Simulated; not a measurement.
# C₃H₉ClSi: single points with varied inputs

How do the results and run time of C₃H₉ClSi respond when the settings are drawn wide?

Computed with an electronic-structure code, Gaussian basis. Level: the settings change from run to run.

## 1. The geometry

The geometry comes from an earlier relaxation with PBE0-D4 in a triple-zeta def2 set; it is a stationary point, not always the lowest conformer.

14 atoms, charge 0, spin multiplicity 1.

Atoms are counted from 1 here; the program's logs count them from 0.

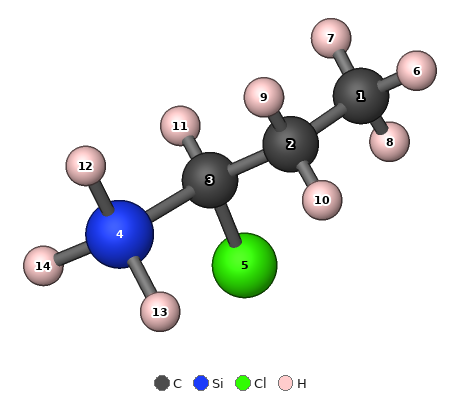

The structure; carbon dark grey, silicon blue, chlorine green, hydrogen pink; atoms are numbered from 1 in the order of the file.

## 2. RPBE/aug-cc-pVTZ

in.yaml reads:

```yaml
crystal:
  periodic: [false, false, false]
  atoms:
    - {symbol: C, position_ang: [-1.091734, 1.694883, 0.499609]}
    - {symbol: C, position_ang: [0.054178, 0.699796, 0.456831]}
    - {symbol: C, position_ang: [-0.217759, -0.526846, -0.395573]}
    - {symbol: Si, position_ang: [1.172030, -1.806227, -0.368576]}
    - {symbol: Cl, position_ang: [-0.456078, -0.076107, -2.126167]}
    - {symbol: H, position_ang: [-0.845369, 2.543708, 1.140695]}
    - {symbol: H, position_ang: [-2.000218, 1.229916, 0.892003]}
    - {symbol: H, position_ang: [-1.314544, 2.077798, -0.497742]}
    - {symbol: H, position_ang: [0.270838, 0.342995, 1.471510]}
    - {symbol: H, position_ang: [0.966418, 1.188418, 0.099753]}
    - {symbol: H, position_ang: [-1.159456, -0.992933, -0.092381]}
    - {symbol: H, position_ang: [1.385681, -2.257798, 1.035023]}
    - {symbol: H, position_ang: [2.416485, -1.175600, -0.875537]}
    - {symbol: H, position_ang: [0.806428, -2.971204, -1.210549]}
basis:
  gaussian: {orbitals: aug-cc-pVTZ}
hamiltonian: {xc: {name: RPBE}}
output: {forces: true}
```

Started as:

```bash
$ dft run in.yaml --threads 4 --pin off --events-out ev --progress --plain --max-ram 10444MiB
```

Log, cut to the lines that bear on the results:

```text
Functional definition: RPBE
  name "RPBE"
  cite "Hammer, Hansen & Nørskov, Phys. Rev. B 59, 7413 (1999) doi:10.1103/PhysRevB.59.7413"
  cite "Perdew, Burke & Ernzerhof, Phys. Rev. Lett. 77, 3865 (1996) doi:10.1103/PhysRevLett.77.3865"
[...]
1845 factors; their error is unknown
[...]
mean field -23658.39528391 eV, -869.4299904476 hartree, gradient 1.7e-5 eV, S^2 0.000000; 0 other end points of the search recorded, 0 dependent functions left out
[...]
reference -23658.39536241 eV, -869.4299933321 hartree; 29, 29 occupied and 416, 416 virtual orbitals, 1845 factors
Total energy: -23658.39536241 eV, -869.4299933321 hartree
Atom 0 at    -1.091734     1.694883     0.499609 Å, force    -0.169223     0.200948     0.044188 eV/Å
Atom 1 at     0.054178     0.699796     0.456831 Å, force     0.158144     0.057716     0.130284 eV/Å
Atom 2 at    -0.217759    -0.526846    -0.395573 Å, force    -0.070588    -0.141145     0.239180 eV/Å
Atom 3 at     1.172030    -1.806227    -0.368576 Å, force     0.181573    -0.222793     0.014424 eV/Å
Atom 4 at    -0.456078    -0.076107    -2.126167 Å, force    -0.138848     0.145556    -0.762675 eV/Å
Atom 5 at    -0.845369     2.543708     1.140695 Å, force     0.042041     0.213977     0.154273 eV/Å
Atom 6 at    -2.000218     1.229916     0.892003 Å, force    -0.225730    -0.084484     0.099156 eV/Å
Atom 7 at    -1.314544     2.077798    -0.497742 Å, force    -0.069228     0.116826    -0.197876 eV/Å
Atom 8 at     0.270838     0.342995     1.471510 Å, force     0.055108    -0.068882     0.236760 eV/Å
Atom 9 at     0.966418     1.188418     0.099753 Å, force     0.211592     0.120643    -0.056154 eV/Å
Atom 10 at    -1.159456    -0.992933    -0.092381 Å, force    -0.209877    -0.113215     0.074479 eV/Å
Atom 11 at     1.385681    -2.257798     1.035023 Å, force     0.053289    -0.095688     0.236986 eV/Å
Atom 12 at     2.416485    -1.175600    -0.875537 Å, force     0.222951     0.083338    -0.078597 eV/Å
Atom 13 at     0.806428    -2.971204    -1.210549 Å, force    -0.041205    -0.212799    -0.134427 eV/Å
Dipole moment:    -0.026093     0.036266     0.373474 e Å
```

It took 8 s on 4 threads of Arm Neoverse V2, shared host; peak memory 1 GiB.

Largest force 0.789 eV/Å, dipole 1.81 D.

## 3. B3LYP5/def2-SVPD

Options: unrestricted orbitals, coordinates scaled by 0.92, finite nuclei.

in.yaml reads:

```yaml
crystal:
  periodic: [false, false, false]
  atoms:
    - {symbol: C, position_ang: [-1.004396, 1.559292, 0.459640]}
    - {symbol: C, position_ang: [0.049844, 0.643813, 0.420285]}
    - {symbol: C, position_ang: [-0.200338, -0.484699, -0.363927]}
    - {symbol: Si, position_ang: [1.078267, -1.661729, -0.339090]}
    - {symbol: Cl, position_ang: [-0.419592, -0.070018, -1.956074]}
    - {symbol: H, position_ang: [-0.777740, 2.340212, 1.049439]}
    - {symbol: H, position_ang: [-1.840201, 1.131523, 0.820643]}
    - {symbol: H, position_ang: [-1.209380, 1.911574, -0.457922]}
    - {symbol: H, position_ang: [0.249171, 0.315555, 1.353790]}
    - {symbol: H, position_ang: [0.889104, 1.093345, 0.091773]}
    - {symbol: H, position_ang: [-1.066699, -0.913498, -0.084991]}
    - {symbol: H, position_ang: [1.274827, -2.077174, 0.952221]}
    - {symbol: H, position_ang: [2.223166, -1.081552, -0.805494]}
    - {symbol: H, position_ang: [0.741914, -2.733508, -1.113705]}
basis:
  gaussian: {orbitals: def2-SVPD, nuclear_model: gaussian}
magnetization: {spin_polarized: true, initial_magnetization: 0}
hamiltonian: {xc: {name: B3LYP5}}
output: {forces: true}
```

The command is unchanged.

Log, cut to the lines that bear on the results:

```text
Functional definition: B3LYP5
  name "B3LYP5"
  cite "Stephens, Devlin, Chabalowski & Frisch, J. Phys. Chem. 98, 11623 (1994) doi:10.1021/j100096a001"
  cite "Becke, Phys. Rev. A 38, 3098 (1988) doi:10.1103/PhysRevA.38.3098"
  cite "Lee, Yang & Parr, Phys. Rev. B 37, 785 (1988) doi:10.1103/PhysRevB.37.785"
  cite "Vosko, Wilk & Nusair, Can. J. Phys. 58, 1200 (1980) doi:10.1139/p80-159"
[...]
1596 factors; their error is unknown
[...]
mean field -23641.96958398 eV, -868.8263571085 hartree, gradient 2.0e-5 eV, S^2 0.000000; 0 other end points of the search recorded, 0 dependent functions left out
[...]
reference -23641.96987341 eV, -868.8263677452 hartree; 29, 29 occupied and 154, 154 virtual orbitals, 1596 factors
Total energy: -23641.96987341 eV, -868.8263677452 hartree
Atom 0 at    -1.004396     1.559292     0.459640 Å, force    -0.530093     0.812358     0.263438 eV/Å
[...]
Atom 4 at    -0.419592    -0.070018    -1.956074 Å, force    -0.850395     1.187387    -5.237897 eV/Å
Atom 5 at    -0.777740     2.340212     1.049439 Å, force     0.786670     3.315722     2.413030 eV/Å
Atom 6 at    -1.840201     1.131523     0.820643 Å, force    -3.514419    -1.660677     1.486891 eV/Å
Atom 7 at    -1.209380     1.911574    -0.457922 Å, force    -0.959304     1.577316    -3.711533 eV/Å
Atom 8 at     0.249171     0.315555     1.353790 Å, force     0.925133    -1.168891     3.810792 eV/Å
Atom 9 at     0.889104     1.093345     0.091773 Å, force     3.516830     1.861024    -1.207340 eV/Å
Atom 10 at    -1.066699    -0.913498    -0.084991 Å, force    -3.493216    -1.890511     1.376270 eV/Å
Atom 11 at     1.274827    -2.077174     0.952221 Å, force     0.485386    -0.948602     2.792472 eV/Å
Atom 12 at     2.223166    -1.081552    -0.805494 Å, force     2.537770     1.254054    -1.014604 eV/Å
Atom 13 at     0.741914    -2.733508    -1.113705 Å, force    -0.683641    -2.410210    -1.696646 eV/Å
Dipole moment:    -0.044782     0.044914     0.346388 e Å
```

Wall time 6 s (4 threads of Arm Neoverse V2, shared host); peak memory 0.67 GiB.

Largest force 5.438 eV/Å, dipole 1.69 D, ⟨S²⟩ 0.000.

## 4. B97M-V/aug-pcseg-2

This run has atoms shaken by 0.08 Å, the search for lower states set to full.

in.yaml reads:

```yaml
crystal:
  periodic: [false, false, false]
  atoms:
    - {symbol: C, position_ang: [-1.043815, 1.637525, 0.366765]}
    - {symbol: C, position_ang: [0.034840, 0.623861, 0.453143]}
    - {symbol: C, position_ang: [-0.256043, -0.612926, -0.299160]}
    - {symbol: Si, position_ang: [1.283432, -1.807290, -0.352323]}
    - {symbol: Cl, position_ang: [-0.396763, -0.122716, -2.013836]}
    - {symbol: H, position_ang: [-0.825075, 2.507954, 1.122544]}
    - {symbol: H, position_ang: [-2.002567, 1.168132, 0.959701]}
    - {symbol: H, position_ang: [-1.271078, 2.172842, -0.566513]}
    - {symbol: H, position_ang: [0.400965, 0.166407, 1.471250]}
    - {symbol: H, position_ang: [0.990471, 1.127840, 0.002234]}
    - {symbol: H, position_ang: [-1.067840, -0.950918, 0.074121]}
    - {symbol: H, position_ang: [1.476318, -2.222378, 0.942906]}
    - {symbol: H, position_ang: [2.350835, -1.220777, -0.945788]}
    - {symbol: H, position_ang: [0.788824, -2.859092, -1.133241]}
basis:
  gaussian: {orbitals: aug-pcseg-2}
hamiltonian: {xc: {name: B97M-V}}
scf: {lower_state_search: full}
output: {forces: true}
```

The command is unchanged.

Log, cut to the lines that bear on the results:

```text
Functional definition: B97M-V
  name "B97M-V"
  cite "Mardirossian & Head-Gordon, J. Chem. Phys. 142, 074111 (2015) doi:10.1063/1.4907719"
  cite "Becke, J. Chem. Phys. 107, 8554 (1997) doi:10.1063/1.475007"
  cite "Vydrov & Van Voorhis, J. Chem. Phys. 133, 244103 (2010) doi:10.1063/1.3521275"
  # Of w^i u^j: cxij and so on, Table III.
[...]
  gx(w, u) = cx00 + cx01*u + cx02*u^2 + (cx10 + cx11*u)*w
  gss(w, u) = css00 + css02*u^2 + css10*w + (css32*w^3 + css42*w^4)*u^2
  gos(w, u) = cos00 + cos01*u + cos03*u^3 + cos10*w + cos32*w^3*u^2
[...]
      + integral(e_c_pw_mod_opposite_spin*gos(b97_w_opposite, b97_u_opposite)) + vv10(b, c)
1818 factors; their error is unknown
[...]
mean field -23653.02164190 eV, -869.2325127460 hartree, gradient 7.2e-5 eV, S^2 0.000000; 0 other end points of the search recorded, 0 dependent functions left out
[...]
Atom 4 at    -0.396763    -0.122716    -2.013836 Å, force    -0.648538    -0.315541    -0.813727 eV/Å
Atom 5 at    -0.825075     2.507954     1.122544 Å, force    -0.131756    -1.462456    -1.418477 eV/Å
Atom 6 at    -2.002567     1.168132     0.959701 Å, force     1.761966     1.175979    -2.113569 eV/Å
Atom 7 at    -1.271078     2.172842    -0.566513 Å, force     0.124776    -1.091418     0.303530 eV/Å
Atom 8 at     0.400965     0.166407     1.471250 Å, force    -1.217964     1.760220    -1.202653 eV/Å
Atom 9 at     0.990471     1.127840     0.002234 Å, force    -1.400196    -1.038172     0.893044 eV/Å
Atom 10 at    -1.067840    -0.950918     0.074121 Å, force    -5.662808    -2.878268     1.753567 eV/Å
Atom 11 at     1.476318    -2.222378     0.942906 Å, force     0.690963    -0.757854     2.245912 eV/Å
Atom 12 at     2.350835    -1.220777    -0.945788 Å, force     2.189259     1.343370    -1.042483 eV/Å
Atom 13 at     0.788824    -2.859092    -1.133241 Å, force    -0.255937    -1.442133    -0.897553 eV/Å
Dipole moment:     0.081648     0.010230     0.362040 e Å
```

It took 30 s on 4 threads of Arm Neoverse V2, shared host; peak memory 1.1 GiB.

Largest force 7.625 eV/Å, dipole 1.78 D.

## 5. B2GP-PLYP/def2-SVPD

in.yaml reads:

```yaml
crystal:
  periodic: [false, false, false]
  atoms:
    - {symbol: C, position_ang: [-1.091734, 1.694883, 0.499609]}
    - {symbol: C, position_ang: [0.054178, 0.699796, 0.456831]}
    - {symbol: C, position_ang: [-0.217759, -0.526846, -0.395573]}
    - {symbol: Si, position_ang: [1.172030, -1.806227, -0.368576]}
    - {symbol: Cl, position_ang: [-0.456078, -0.076107, -2.126167]}
    - {symbol: H, position_ang: [-0.845369, 2.543708, 1.140695]}
    - {symbol: H, position_ang: [-2.000218, 1.229916, 0.892003]}
    - {symbol: H, position_ang: [-1.314544, 2.077798, -0.497742]}
    - {symbol: H, position_ang: [0.270838, 0.342995, 1.471510]}
    - {symbol: H, position_ang: [0.966418, 1.188418, 0.099753]}
    - {symbol: H, position_ang: [-1.159456, -0.992933, -0.092381]}
    - {symbol: H, position_ang: [1.385681, -2.257798, 1.035023]}
    - {symbol: H, position_ang: [2.416485, -1.175600, -0.875537]}
    - {symbol: H, position_ang: [0.806428, -2.971204, -1.210549]}
basis:
  gaussian: {orbitals: def2-SVPD}
hamiltonian: {xc: {name: B2GP-PLYP}}
output: {forces: true}
```

Same command.

Log, cut to the lines that bear on the results:

```text
Functional definition: B2GP-PLYP
  name "B2GP-PLYP"
  cite "Karton, Tarnopolsky, Lamère, Schatz & Martin, J. Phys. Chem. A 112, 12868 (2008) doi:10.1021/jp801805p"
  cite "Becke, Phys. Rev. A 38, 3098 (1988) doi:10.1103/PhysRevA.38.3098"
  cite "Lee, Yang & Parr, Phys. Rev. B 37, 785 (1988) doi:10.1103/PhysRevB.37.785"
[...]
1792 factors; integrals over basis functions are off by at most 9.5e-4 eV
[...]
mean field -23627.27318756 eV, -868.2862745018 hartree, gradient 3.1e-6 eV, S^2 0.000000; 0 other end points of the search recorded, 0 dependent functions left out
13 core orbitals not correlated: weight in the atoms' cores, before any rotation towards them, 1.000 or more for the frozen orbitals, at most 0.000 for the correlated occupied ones
reference -23627.27333686 eV, -868.2862799886 hartree; 16, 16 occupied and 154, 154 virtual orbitals, 1792 factors
[...]
Atom 4 at    -0.456078    -0.076107    -2.126167 Å, force    -0.097227     0.144384    -0.445457 eV/Å
Atom 5 at    -0.845369     2.543708     1.140695 Å, force     0.035144     0.113531     0.090976 eV/Å
Atom 6 at    -2.000218     1.229916     0.892003 Å, force    -0.119906    -0.071720     0.059932 eV/Å
Atom 7 at    -1.314544     2.077798    -0.497742 Å, force    -0.026246     0.053284    -0.127678 eV/Å
Atom 8 at     0.270838     0.342995     1.471510 Å, force     0.018432    -0.025164     0.129815 eV/Å
Atom 9 at     0.966418     1.188418     0.099753 Å, force     0.113934     0.077488    -0.045572 eV/Å
Atom 10 at    -1.159456    -0.992933    -0.092381 Å, force    -0.142615    -0.061096     0.061752 eV/Å
Atom 11 at     1.385681    -2.257798     1.035023 Å, force    -0.011654     0.018231    -0.035209 eV/Å
Atom 12 at     2.416485    -1.175600    -0.875537 Å, force    -0.035219    -0.010430     0.013616 eV/Å
Atom 13 at     0.806428    -2.971204    -1.210549 Å, force     0.008292     0.034610     0.020049 eV/Å
Dipole moment:    -0.007908     0.010818     0.394634 e Å
```

It took 11 s on 4 threads of Arm Neoverse V2, shared host; peak memory 0.69 GiB.

Largest force 0.478 eV/Å, dipole 1.90 D.

## 6. SPW92/def2-mTZVP

This run has unrestricted orbitals.

in.yaml, as its differences from that of step 5:

```diff
@@ -18,4 +18,4 @@
 basis:
-  gaussian: {orbitals: def2-SVPD}
-hamiltonian: {xc: {name: B2GP-PLYP}}
-output: {forces: true}
+  gaussian: {orbitals: def2-mTZVP}
+magnetization: {spin_polarized: true, initial_magnetization: 0}
+hamiltonian: {xc: {name: SPW92}}
```

The command is unchanged.

Log:

```text
Functional definition: SPW92
  name "SPW92"
  cite "Dirac, Proc. Camb. Phil. Soc. 26, 376 (1930) doi:10.1017/S0305004100016108"
  cite "Slater, Phys. Rev. 81, 385 (1951) doi:10.1103/PhysRev.81.385"
  cite "Perdew & Wang, Phys. Rev. B 45, 13244 (1992) doi:10.1103/PhysRevB.45.13244"
  exchange = slater_x
  correlation = pw_c
1391 factors; their error is unknown
mean field evaluation 1: about -23539.8293 eV, gradient 5.8e1 eV
mean field evaluation 2: about -23496.3994 eV, gradient 1.0e2 eV
mean field evaluation 4: about -23555.6116 eV, gradient 8.3e0 eV
mean field evaluation 8: about -23555.9352 eV, gradient 1.5e-1 eV
mean field evaluation 16: about -23555.8695 eV, gradient 6.4e-4 eV
mean field -23555.86954031 eV, -865.6622388646 hartree, gradient 2.5e-5 eV, S^2 0.000000; 0 other end points of the search recorded, 0 dependent functions left out
reference -23555.86958587 eV, -865.6622405389 hartree; 29, 29 occupied and 99, 99 virtual orbitals, 1391 factors
Total energy: -23555.86958587 eV, -865.6622405389 hartree
```

Wall time 1.1 s (4 threads of Arm Neoverse V2, shared host); peak memory 0.54 GiB.

⟨S²⟩ 0.000.

## 7. B97M-V/aug-cc-pVDZ

Set apart from the defaults: multiplicity 3, atoms shaken by 0.03 Å, high accuracy, the search for lower states set to light.

in.yaml reads:

```yaml
crystal:
  periodic: [false, false, false]
  atoms:
    - {symbol: C, position_ang: [-1.138208, 1.655477, 0.488832]}
    - {symbol: C, position_ang: [0.058244, 0.661776, 0.474649]}
    - {symbol: C, position_ang: [-0.201009, -0.534824, -0.401727]}
    - {symbol: Si, position_ang: [1.147236, -1.792848, -0.356714]}
    - {symbol: Cl, position_ang: [-0.449604, -0.095501, -2.137434]}
    - {symbol: H, position_ang: [-0.796281, 2.495737, 1.191330]}
    - {symbol: H, position_ang: [-1.981402, 1.239952, 0.904275]}
    - {symbol: H, position_ang: [-1.302774, 2.124679, -0.477055]}
    - {symbol: H, position_ang: [0.303574, 0.326751, 1.452955]}
    - {symbol: H, position_ang: [0.933703, 1.183513, 0.123759]}
    - {symbol: H, position_ang: [-1.202588, -0.991276, -0.130981]}
    - {symbol: H, position_ang: [1.403816, -2.287485, 0.992506]}
    - {symbol: H, position_ang: [2.444271, -1.195035, -0.862377]}
    - {symbol: H, position_ang: [0.730942, -2.990136, -1.186283]}
basis:
  gaussian: {orbitals: aug-cc-pVDZ}
magnetization: {spin_polarized: true, initial_magnetization: 2}
hamiltonian: {xc: {name: B97M-V}}
accuracy: high
scf: {lower_state_search: light}
output: {forces: true}
```

Launched as before.

Log, cut to the lines that bear on the results:

```text
Functional definition: B97M-V
  name "B97M-V"
  cite "Mardirossian & Head-Gordon, J. Chem. Phys. 142, 074111 (2015) doi:10.1063/1.4907719"
  cite "Becke, J. Chem. Phys. 107, 8554 (1997) doi:10.1063/1.475007"
  cite "Vydrov & Van Voorhis, J. Chem. Phys. 133, 244103 (2010) doi:10.1063/1.3521275"
  # Of w^i u^j: cxij and so on, Table III.
[...]
  gx(w, u) = cx00 + cx01*u + cx02*u^2 + (cx10 + cx11*u)*w
  gss(w, u) = css00 + css02*u^2 + css10*w + (css32*w^3 + css42*w^4)*u^2
  gos(w, u) = cos00 + cos01*u + cos03*u^3 + cos10*w + cos32*w^3*u^2
[...]
      + integral(e_c_pw_mod_opposite_spin*gos(b97_w_opposite, b97_u_opposite)) + vv10(b, c)
4058 factors; integrals over basis functions are off by at most 3.9e-9 eV
[...]
mean field -23647.24220744 eV, -869.0201224469 hartree, gradient 5.8e-8 eV, S^2 2.004577; 8 other end points of the search recorded, 0 dependent functions left out
[...]
Atom 4 at    -0.449604    -0.095501    -2.137434 Å, force    -0.572168     1.514287    -5.389474 eV/Å
Atom 5 at    -0.796281     2.495737     1.191330 Å, force    -0.583469    -0.998632    -0.849417 eV/Å
Atom 6 at    -1.981402     1.239952     0.904275 Å, force    -2.285659    -1.097735     0.796662 eV/Å
Atom 7 at    -1.302774     2.124679    -0.477055 Å, force    -0.164554    -0.234135    -0.246096 eV/Å
Atom 8 at     0.303574     0.326751     1.452955 Å, force     0.006150    -0.062232     1.203648 eV/Å
Atom 9 at     0.933703     1.183513     0.123759 Å, force     0.588305     0.426279    -0.351556 eV/Å
Atom 10 at    -1.202588    -0.991276    -0.130981 Å, force     1.166128    -0.454906    -0.151523 eV/Å
Atom 11 at     1.403816    -2.287485     0.992506 Å, force     0.252826    -0.243183     0.811340 eV/Å
Atom 12 at     2.444271    -1.195035    -0.862377 Å, force    -0.388198     0.168786    -0.009093 eV/Å
Atom 13 at     0.730942    -2.990136    -1.186283 Å, force    -0.005525     0.357566     0.075324 eV/Å
Dipole moment:    -0.060025     0.229182     0.439379 e Å
```

Wall time 2.3 min (4 threads of Arm Neoverse V2, shared host); peak memory 2.5 GiB.

Largest force 5.627 eV/Å, dipole 2.40 D, ⟨S²⟩ 2.005.

## 8. r2SCAN0/6-31G

Options: multiplicity 3, atoms shaken by 0.15 Å, a grid of angular degree 47, high accuracy.

in.yaml reads:

```yaml
crystal:
  periodic: [false, false, false]
  atoms:
    - {symbol: C, position_ang: [-1.045510, 1.626147, 0.395543]}
    - {symbol: C, position_ang: [0.110373, 0.788564, 0.498214]}
    - {symbol: C, position_ang: [-0.482061, -0.635138, -0.463742]}
    - {symbol: Si, position_ang: [1.154473, -1.924640, -0.305294]}
    - {symbol: Cl, position_ang: [-0.515054, 0.026180, -2.228747]}
    - {symbol: H, position_ang: [-0.903489, 2.642871, 1.096644]}
    - {symbol: H, position_ang: [-2.039721, 1.158339, 0.904663]}
    - {symbol: H, position_ang: [-1.196396, 2.057386, -0.530862]}
    - {symbol: H, position_ang: [0.628437, 0.280032, 1.471205]}
    - {symbol: H, position_ang: [0.784300, 1.035868, 0.142138]}
    - {symbol: H, position_ang: [-0.993813, -1.058593, -0.038255]}
    - {symbol: H, position_ang: [1.419563, -2.335078, 1.091690]}
    - {symbol: H, position_ang: [2.074134, -1.179067, -0.917370]}
    - {symbol: H, position_ang: [0.669231, -3.401471, -1.248591]}
basis:
  gaussian: {orbitals: 6-31G, final_grid: {core_spheres: 20, valence_spheres: 16, degree: 47}}
magnetization: {spin_polarized: true, initial_magnetization: 2}
hamiltonian: {xc: {name: r2SCAN0}}
accuracy: high
output: {forces: true}
```

Same command.

Log, cut to the lines that bear on the results:

```text
Functional definition: r2SCAN0
  name "r2SCAN0"
  cite "Bursch, Neugebauer, Ehlert & Grimme, J. Chem. Phys. 156, 134105 (2022) doi:10.1063/5.0086040"
  cite "Furness, Kaplan, Ning, Perdew & Sun, J. Phys. Chem. Lett. 11, 8208 (2020) doi:10.1021/acs.jpclett.0c02405"
  cite "Furness, Kaplan, Ning, Perdew & Sun, J. Phys. Chem. Lett. 11, 9248 (2020) doi:10.1021/acs.jpclett.0c03077"
  parent r2scan
[...]
1897 factors; integrals over basis functions are off by at most 4.3e-9 eV
[...]
mean field -23636.51139956 eV, -868.6257725311 hartree, gradient 8.3e-8 eV, S^2 2.007697; 4 other end points of the search recorded, 0 dependent functions left out
[...]
reference -23636.51140126 eV, -868.6257725934 hartree; 30, 28 occupied and 41, 43 virtual orbitals, 1897 factors
Total energy: -23636.51140126 eV, -868.6257725934 hartree
[...]
Atom 4 at    -0.515054     0.026180    -2.228747 Å, force    -0.536140     1.793159    -5.399617 eV/Å
Atom 5 at    -0.903489     2.642871     1.096644 Å, force    -0.182284    -2.445537    -1.370232 eV/Å
Atom 6 at    -2.039721     1.158339     0.904663 Å, force     2.308092     1.075979    -1.686513 eV/Å
Atom 7 at    -1.196396     2.057386    -0.530862 Å, force    -0.570320     0.239023    -2.184161 eV/Å
Atom 8 at     0.628437     0.280032     1.471205 Å, force    -2.545772     1.634384    -1.383579 eV/Å
Atom 9 at     0.784300     1.035868     0.142138 Å, force    20.619239     8.206899   -12.130982 eV/Å
Atom 10 at    -0.993813    -1.058593    -0.038255 Å, force   -19.384397   -14.623144    14.527858 eV/Å
Atom 11 at     1.419563    -2.335078     1.091690 Å, force     0.313427    -0.127618     0.270231 eV/Å
Atom 12 at     2.074134    -1.179067    -0.917370 Å, force     3.143868     2.055654    -1.732682 eV/Å
Atom 13 at     0.669231    -3.401471    -1.248591 Å, force     0.700153     2.421353     1.518168 eV/Å
Dipole moment:     0.236455     0.082764     0.733388 e Å
```

It took 8 s on 4 threads of Arm Neoverse V2, shared host; peak memory 0.54 GiB.

Largest force 28.296 eV/Å, dipole 3.72 D, ⟨S²⟩ 2.008.

(Continued in part 2 of 2.)
